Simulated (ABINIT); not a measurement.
# Ta: vibrational entropy S against temperature, fitted and tested on a withheld row

System: Ta, 1 Ta in the cell, space group Im-3m. Cell as run: a = 2.875, b = 2.875, c = 2.875 Å, angles 109.5, 109.5, 109.5°, 1 atoms. From the study “Ta (Im-3m): phonons and their coupling to the electrons”.

Method: DFT PBE, scalar-relativistic, plane waves, PseudoDojo norm-conserving pseudopotentials (ABINIT 10.8.3). Settings shared by all rows: cutoff 25 Ha, 12×12×12 k-mesh, nonlocal form Legendre, Gaussian occupations, smearing width 0.01 Ha, 4×4×4 q-mesh, DOS mesh 19×19×19. The electron-phonon coupling of Ta (Im-3m) is intermediate, λ = 0.83 with ω_log = 150 K, which gives an estimated Tc of 6.1 K at μ* = 0.13; the meshes were not tested. The base run prints -0.57 GPa, mostly the error of a finite basis; the relaxation, with a smoothed and higher cutoff, had brought the cell to rest. These are harmonic frequencies at zero temperature: anharmonic shifts and linewidths and thermal expansion are left out. Spin-orbit coupling is left out, which can matter for the heavy elements here.

Harmonic thermodynamic functions per atom, summed over the density of states scaled to three modes an atom; melting is ignored.

Results; the value marked ? is withheld:

```tsv
temperature (K)	vibrational entropy S (J/mol-atom/K)
0	0.00
50	5.81
100	17.06
200	32.40
300	42.13
400	49.16
500	54.67
600	?
700	63.00
800	66.32
900	69.25
1000	71.87
```

What vibrational entropy S should the row at temperature = 600 K hold? Fit a suitable law to the other rows.

**Law.** At high temperature the harmonic entropy is S = 3R [ln(T/θ₀) + 1] + b/T², with kθ₀ the geometric mean of ħω, so S − 3R ln T is a straight line in 1/T² (3R = 24.943 J/(mol K), T in K). Only rows from 300 K up are used. In symbols, S − 3R ln T = c0 + c1 (10⁴/T²), with vibrational entropy S in J/mol-atom/K.

**Fit.** Least squares on 7 rows: the means are 0.0388556 for 10⁴/T² and -100.351 for S − 3R ln T; the sums about the means are Sxx = 0.00819644 and Sxy = 0.0235044. So c1 = Sxy/Sxx = 2.8676 and c0 = -100.351 − c1 × 0.0388556 = -100.462.

```tsv
temperature (K)	10⁴/T²	S − 3R ln T	computed	fit	computed − fit
300	0.11111	-100.1417	42.13	42.128	0.002
400	0.0625	-100.2875	49.16	49.165	-0.005
500	0.04	-100.3435	54.67	54.666	0.004
700	0.020408	-100.4062	63.00	63.003	-0.003
800	0.015625	-100.4169	66.32	66.320	0.000
900	0.012346	-100.4249	69.25	69.248	0.002
1000	0.01	-100.4329	71.87	71.870	0.000
```

The intercept is 3R (1 − ln θ₀), so θ₀ = exp(1 − c0/3R) = 153 K, or 106 cm⁻¹.

**Prediction.** At temperature = 600 K, 10⁴/T² = 0.027778, the fit gives S − 3R ln T = -100.3823, so the law predicts 59.179 J/mol-atom/K. The computed value is 59.18 J/mol-atom/K, within one unit of its last digit of the prediction. The row lies between fitted rows, so this is an interpolation.

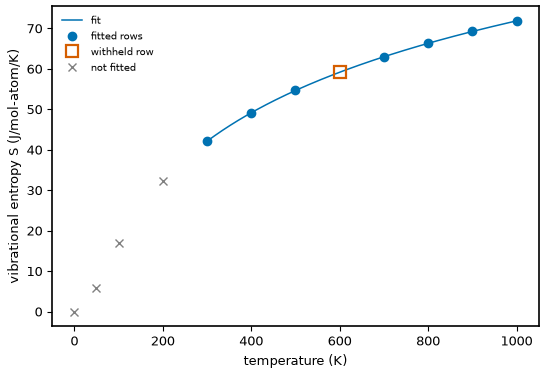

The rows, the fitted law and the withheld row.

Measured cost of this study's runs, whether or not they are used above (ABINIT, PBE, Ta, 1 atom, k-mesh 12×12×12, cutoff 25 Ha), on shared hosts:

| run | q-mesh | hardware | wall time |
| --- | --- | --- | --- |
| single point | – | 4 MPI ranks of AMD EPYC 9R14 (Zen 4) | 6.3 s |
| phonons by linear response | 4×4×4 | 4 MPI ranks of AMD EPYC 9R14 (Zen 4) | 14 min |
| phonon density of states | 4×4×4 | 1 thread of AMD EPYC 9R14 (Zen 4) | 0.79 s |

Each time is that of one step. Some steps read the files of earlier runs, which need not all be listed here.

[Host names and launcher messages were left out of these logs when they were recorded.]

[Logs are printed without paths, hosts, clocks, repeated set-up lines and the standing remarks that a program may print on its own settings, such as how far it seeks lower states.]

[Hosts, paths, dates, database ids (printed as entryN), source tags and the programs' standing remarks are cut or masked in the printed files.]
